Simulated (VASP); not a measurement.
## Lattice of TiOs across functionals and dispersion corrections

Aim: relax TiOs at several levels and hold each cell against experiment. The levels: PBEsol, LDA, PBE, r2SCAN and PBEsol + D3(BJ). LASPH is on for some levels and off for others; the table marks which. The start is a cell from a database of measured crystal structures.

Method: PBEsol; plane waves and PAW (Os, Ti_sv), in the first sound run; inputs show where later runs differ, in VASP 6.6.1.

### 1. The structure

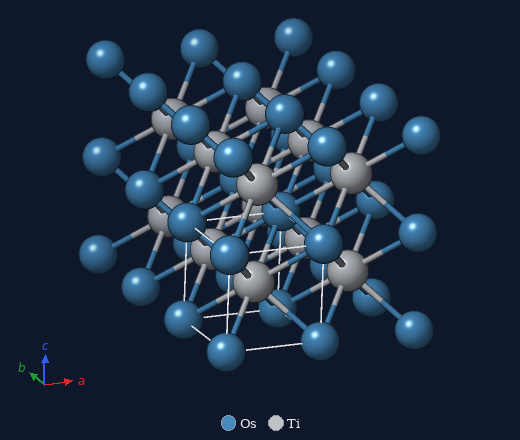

Start, viewed slightly off an axis; osmium blue, titanium light grey. 2×3×2 cells are drawn. Some periodic images of atoms are drawn too.

### 2. Relaxation with PBEsol

Properties are meant for the cell that this level of theory prefers, so cell and atoms are relaxed first (ISIF = 3) until forces and stress are small; EDIFFG sets the threshold. PBEsol restores the gradient expansion of exchange and is tuned for the cells of solids.

Input file INCAR:

```
SYSTEM = TiOs
PREC = Accurate
ENCUT = 520
EDIFF = 1E-06
NELM = 100
ISMEAR = -1
SIGMA = 0.05
LREAL = .FALSE.
ALGO = Normal
GGA = PS
NBANDS = 16
LORBIT = 11
LWAVE = .FALSE.
LCHARG = .FALSE.
KPAR = 2
IBRION = 2
NSW = 60
ISIF = 3
EDIFFG = -0.01
```

Input file POSCAR:

```
TiOs
1.0
    3.0800000000      0.0000000000      0.0000000000
    0.0000000000      3.0800000000      0.0000000000
    0.0000000000      0.0000000000      3.0800000000
Os Ti
1 1
Direct
    0.0000000000      0.0000000000      0.0000000000
    0.5000000000      0.5000000000      0.5000000000
```

Input file KPOINTS:

```
Automatic mesh
0
Gamma
7 7 7
0 0 0
```

The projector-augmented-wave data sets are Os and Ti_sv (PBE family, release 64).

The run is started by

```console
$ mpirun -np 2 vasp_std
```

The program printed:

```text
[banner, memory and clock lines left out]
running    2 mpi-ranks, on    1 nodes
 distrk:  each k-point on    1 cores,    2 groups
 distr:  one band on    1 cores,    1 groups

 POSCAR found type information on POSCAR OsTi
 POSCAR found :  2 types and       2 ions
|                                                                             |
|               ----> ADVICE to this user running VASP <----                  |
|                                                                             |
|     You enforced a specific xc type in the INCAR file but a different       |
|     [... a line on the potential file left out ...]
|     I HOPE YOU KNOW WHAT YOU ARE DOING!                                     |
|                                                                             |

 LDA part: xc-table for (Slater+PW92), standard interpolation
 POSCAR, INCAR and KPOINTS ok, starting setup
 FFT: planning ... GRIDC
 FFT: planning ... GRID_SOFT
 FFT: planning ... GRID
 WAVECAR not read
 entering main loop
       N       E                     dE             d eps       ncg     rms          rms(c)
DAV:   1     0.175278738085E+03    0.17528E+03   -0.10535E+04   656   0.144E+03
DAV:   2    -0.801896043844E+01   -0.18330E+03   -0.17775E+03   696   0.412E+02
DAV:   3    -0.235895252750E+02   -0.15571E+02   -0.15399E+02  1024   0.106E+02
DAV:   4    -0.242561681877E+02   -0.66664E+00   -0.66585E+00   752   0.177E+01
DAV:   5    -0.242875691905E+02   -0.31401E-01   -0.31398E-01   856   0.308E+00    0.161E+01
DAV:   6    -0.227860143525E+02    0.15016E+01   -0.11046E+01   736   0.347E+01    0.105E+01
DAV:   7    -0.222377404774E+02    0.54827E+00   -0.58843E+00   880   0.192E+01    0.435E+00
DAV:   8    -0.220031556986E+02    0.23458E+00   -0.12557E+00   712   0.113E+01    0.134E+00
DAV:   9    -0.220019834785E+02    0.11722E-02   -0.80876E-02   760   0.374E+00    0.370E-01
DAV:  10    -0.220028086871E+02   -0.82521E-03   -0.51150E-03   920   0.641E-01    0.174E-01
DAV:  11    -0.220029341626E+02   -0.12548E-03   -0.48042E-04   712   0.210E-01    0.501E-02
DAV:  12    -0.220029104295E+02    0.23733E-04   -0.72116E-05   848   0.972E-02    0.138E-02
DAV:  13    -0.220029115174E+02   -0.10879E-05   -0.99976E-06   688   0.329E-02    0.627E-03
DAV:  14    -0.220029115088E+02    0.85265E-08   -0.15315E-06   488   0.151E-02
   1 F= -.22002912E+02 E0= -.22001124E+02  d E =-.220029E+02
 curvature:   0.00 expect dE= 0.000E+00 dE for cont linesearch  0.000E+00
 trial: gam= 0.00000 g(F)=  0.000E+00 g(S)=  0.410E-01 ort = 0.000E+00 (trialstep = 0.100E+01)
 search vector abs. value=  0.410E-01
 bond charge predicted
       N       E                     dE             d eps       ncg     rms          rms(c)
DAV:   1    -0.225089056805E+02   -0.50599E+00   -0.13687E+01   664   0.457E+01    0.739E+00
DAV:   2    -0.220760612125E+02    0.43284E+00   -0.22821E+00   784   0.188E+01    0.311E+00
DAV:   3    -0.220106976705E+02    0.65364E-01   -0.12392E+00   840   0.833E+00    0.212E+00
DAV:   4    -0.219523990353E+02    0.58299E-01   -0.36382E-01   760   0.608E+00    0.640E-01
DAV:   5    -0.219620447974E+02   -0.96458E-02   -0.29393E-02   776   0.146E+00    0.293E-01
DAV:   6    -0.219665028594E+02   -0.44581E-02   -0.80088E-03   936   0.397E-01    0.283E-01
DAV:   7    -0.219697041970E+02   -0.32013E-02   -0.35863E-03   800   0.440E-01    0.124E-01
DAV:   8    -0.219703434709E+02   -0.63927E-03   -0.20302E-03   984   0.207E-01    0.648E-02
DAV:   9    -0.219704175526E+02   -0.74082E-04   -0.75336E-05   880   0.514E-02    0.483E-02
DAV:  10    -0.219704533314E+02   -0.35779E-04   -0.62656E-05   952   0.513E-02    0.171E-02
DAV:  11    -0.219704550226E+02   -0.16911E-05   -0.71626E-06   720   0.202E-02    0.595E-03
DAV:  12    -0.219704549552E+02    0.67380E-07   -0.24116E-07   352   0.512E-03
   2 F= -.21970455E+02 E0= -.21968050E+02  d E =0.324566E-01
 trial-energy change:    0.032457  1 .order    0.033628   -0.041018    0.108274
 step:   0.2843(harm=  0.2748)  dis= 0.00000  next Energy=   -22.008770 (dE=-0.586E-02)
 bond charge predicted
       N       E                     dE             d eps       ncg     rms          rms(c)
DAV:   1    -0.222970429494E+02   -0.32659E+00   -0.71218E+00   664   0.342E+01    0.550E+00
DAV:   2    -0.221305967692E+02    0.16645E+00   -0.20924E+00   808   0.166E+01    0.280E+00
DAV:   3    -0.220175071702E+02    0.11309E+00   -0.96402E-01   840   0.727E+00    0.133E+00
DAV:   4    -0.219995486004E+02    0.17959E-01   -0.17491E-01   792   0.408E+00    0.459E-01
DAV:   5    -0.220037155264E+02   -0.41669E-02   -0.11735E-02   768   0.105E+00    0.240E-01
DAV:   6    -0.220066012229E+02   -0.28857E-02   -0.44074E-03   992   0.269E-01    0.220E-01
DAV:   7    -0.220067320689E+02   -0.13085E-03   -0.54223E-05   664   0.517E-02    0.215E-01
DAV:   8    -0.220088312728E+02   -0.20992E-02   -0.45670E-03   928   0.501E-01    0.692E-02
DAV:   9    -0.220088557436E+02   -0.24471E-04   -0.76290E-04   680   0.194E-01    0.274E-02
DAV:  10    -0.220088821854E+02   -0.26442E-04   -0.53530E-05   720   0.587E-02    0.929E-03
DAV:  11    -0.220088840394E+02   -0.18540E-05   -0.22369E-05   904   0.230E-02    0.551E-03
DAV:  12    -0.220088838502E+02    0.18919E-06   -0.54343E-07   384   0.496E-03
   3 F= -.22008884E+02 E0= -.22006941E+02  d E =-.597234E-02
 curvature:  -0.14 expect dE=-0.217E-05 dE for cont linesearch -0.217E-05
 trial: gam=-0.01924 g(F)=  0.106E-65 g(S)=  0.158E-04 ort = 0.805E-03 (trialstep = 0.857E+00)
 search vector abs. value=  0.618E-08
 reached required accuracy - stopping structural energy minimisation
```

Run time: 5.4 s. Hardware: 2 MPI ranks of Intel Xeon 6975P-C (Granite Rapids), shared host; peak memory 0.27 GiB; 9.6 s of CPU time.

Lines that name or quote the potential files are left out of all logs, and their timing lines are given in words.

OUTCAR, selected parts (step 2):

```text
ion  position               nearest neighbor table
   1  0.000  0.000  0.000-   2 2.67   2 2.67   2 2.67   2 2.67   2 2.67   2 2.67   2 2.67   2 2.67

  LATTYP: Found a simple cubic cell.
 ALAT       =     3.0800000000

 Subroutine GETGRP returns: Found 48 space group operations
 (whereof 48 operations were pure point group operations)

The static configuration has the point symmetry O_h .

 Found     20 irreducible k-points:

   k-points           NKPTS =     20   k-points in BZ     NKDIM =     20   number of bands    NBANDS=     16

   dimension x,y,z NGX =    24 NGY =   24 NGZ =   24
   dimension x,y,z NGXF=    48 NGYF=   48 NGZF=   48

   ENCUT  =  520.0 eV  38.22 Ry    6.18 a.u.   5.73  5.73  5.73*2*pi/ulx,y,z

   NELECT =      20.0000    total number of electrons

 k-points in reciprocal lattice and weights: Automatic mesh
   0.00000000  0.00000000  0.00000000       0.003
   0.14285714  0.00000000  0.00000000       0.017
   0.28571429  0.00000000  0.00000000       0.017
   0.42857143  0.00000000  0.00000000       0.017
   0.14285714  0.14285714  0.00000000       0.035
   0.28571429  0.14285714  0.00000000       0.070
   0.42857143  0.14285714  0.00000000       0.070
   0.28571429  0.28571429  0.00000000       0.035
   0.42857143  0.28571429  0.00000000       0.070
[...]
0.42857143  0.42857143  0.28571429       0.070
   0.42857143  0.42857143  0.42857143       0.023

 average (electrostatic) potential at core
       1 -42.3352       2 -71.2950

 E-fermi :   9.4605

 k-point     1 :       0.0000    0.0000    0.0000
  band No.  band energies     occupation
    ...
      6       4.0598      2.00000
      7       4.0598      2.00000
      8       8.1147      2.00000
      9       8.1147      2.00000
     10       8.1147      2.00000
     11      11.3193      0.00000
     12      11.3193      0.00000
     13      13.2084      0.00000
     14      13.2084      0.00000
     15      13.2084      0.00000
    ...

 k-point     2 :       0.1429    0.0000    0.0000
  band No.  band energies     occupation
    ...
      6       4.2734      2.00000
      7       4.3975      2.00000
      8       8.0380      2.00000
      9       8.0380      2.00000
     10       8.2813      2.00000
     11      10.8746      0.00000
     12      11.4753      0.00000
     13      12.3576      0.00000
     14      12.3576      0.00000
     15      12.9403      0.00000
    ...

 k-point     3 :       0.2857    0.0000    0.0000
  band No.  band energies     occupation
    ...
      6       4.8644      2.00000
      7       5.2156      2.00000
      8       7.8967      2.00000
      9       7.8967      2.00000
     10       8.7375      2.00000
     11       9.7933      0.00257
     12      11.0410      0.00000
     13      11.0410      0.00000
     14      11.7796      0.00000
     15      12.2618      0.00000
    ...

  Total       -0.0147753     -0.0147753     -0.0147753     -0.0000000      0.0000000     -0.0000000
  in kB       -0.8228886     -0.8228886     -0.8228886     -0.0000000      0.0000000     -0.0000000
  external PRESSURE =      -0.8228886 kB  Pullay stress =       0.0000000 kB

  energy-cutoff  :      520.00
  volume of cell :       28.77
      direct lattice vectors                 reciprocal lattice vectors
     3.064096199  0.000000000  0.000000000     0.326360511  0.000000000  0.000000000
    -0.000000000  3.064096199  0.000000000    -0.000000000  0.326360511  0.000000000
    -0.000000000 -0.000000000  3.064096199    -0.000000000 -0.000000000  0.326360511

 POSITION                                       TOTAL-FORCE (eV/Angst)
 -----------------------------------------------------------------------------------
      0.00000      0.00000      0.00000         0.000000      0.000000      0.000000
      1.53205      1.53205      1.53205        -0.000000     -0.000000      0.000000
 -----------------------------------------------------------------------------------
    total drift:                                0.000000      0.000000     -0.000000

  FREE ENERGIE OF THE ION-ELECTRON SYSTEM (eV)
  ---------------------------------------------------
  free  energy   TOTEN  =       -22.0088838502 eV

  energy  without entropy=      -22.0049971975  energy(sigma->0) =      -22.00694052

 reached required accuracy - stopping structural energy minimisation

 total charge
# of ion       s       p       d       tot
------------------------------------------
    1        0.684   0.629   6.073   7.386
    2        2.252   6.243   1.903  10.399
--------------------------------------------------
tot          2.937   6.873   7.976  17.785

[... 3 further parts left out ...]
```

The k-mesh is coarse for a metal. The PAW data sets were made with PBE, which is usual practice but a small mismatch for other functionals. The run keeps the 48 symmetry operations of its start, so it cannot find a distortion of lower symmetry.

Step by step:

| step | energy less that of the first step (eV) | largest force (eV/Å) | pressure (GPa) | volume (Å³) |
| --- | --- | --- | --- | --- |
| 1 | 0.0000 | 0.0000 | -4.13 | 29.22 |
| 2 | 0.0325 | 0.0000 | 11.51 | 27.66 |
| 3 | -0.0060 | 0.0000 | -0.08 | 28.77 |

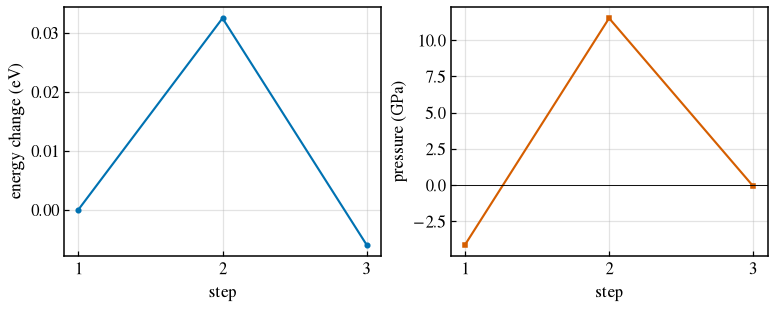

Energy and pressure along the relaxation.

| conventional cell, symmetrised | before | after | change |
| --- | --- | --- | --- |
| a (Å) | 3.080 | 3.064 | -0.5 % |
| b (Å) | 3.080 | 3.064 | -0.5 % |
| c (Å) | 3.080 | 3.064 | -0.5 % |
| volume (Å³/atom) | 14.61 | 14.38 | -1.5 % |

The relaxed structure:

```xyz
2
Lattice="3.0641 0.0000 0.0000 0.0000 3.0641 0.0000 0.0000 0.0000 3.0641" Properties=species:S:1:pos:R:3 pbc="T T T"
Os    0.0000    0.0000    0.0000
Ti    1.5320    1.5320    1.5320
```

Numbers from this step:

```
electrons                       : 20
bands                           : 16
irreducible k-points            : 20
symmetry operations             : 48
free energy (TOTEN)             : -22.01 eV
energy at zero smearing         : -22.01 eV
Fermi energy                    : 9.460 eV
pressure                        : -0.08229 GPa
metallic                        : yes
SCF cycles over all ionic steps : 38
```

It ends with forces that vanish by symmetry and a pressure of -0.08 GPa. The volume lies -1.5 % from that of the database's start, which holds the thermal and zero-point expansion of its experiment. The conventional cell has a = 3.064 Å.

[end of part 1 of 3]

[Lines on the potential files, build, host, timing and source positions are cut from VASP's logs without a mark.]

[Logs are printed without paths, hosts, clocks, repeated set-up lines and the standing remarks that a program may print on its own settings, such as how far it seeks lower states.]

[Hosts, paths, dates, database ids (printed as entryN), source tags and the programs' standing remarks are cut or masked in the printed files.]

[A measured line is paired with the nearest computed mode of its activity, which favours agreement.]

[In band tables of VASP the shares of atoms and orbitals are scaled to a sum of 1 inside the atoms' spheres.]
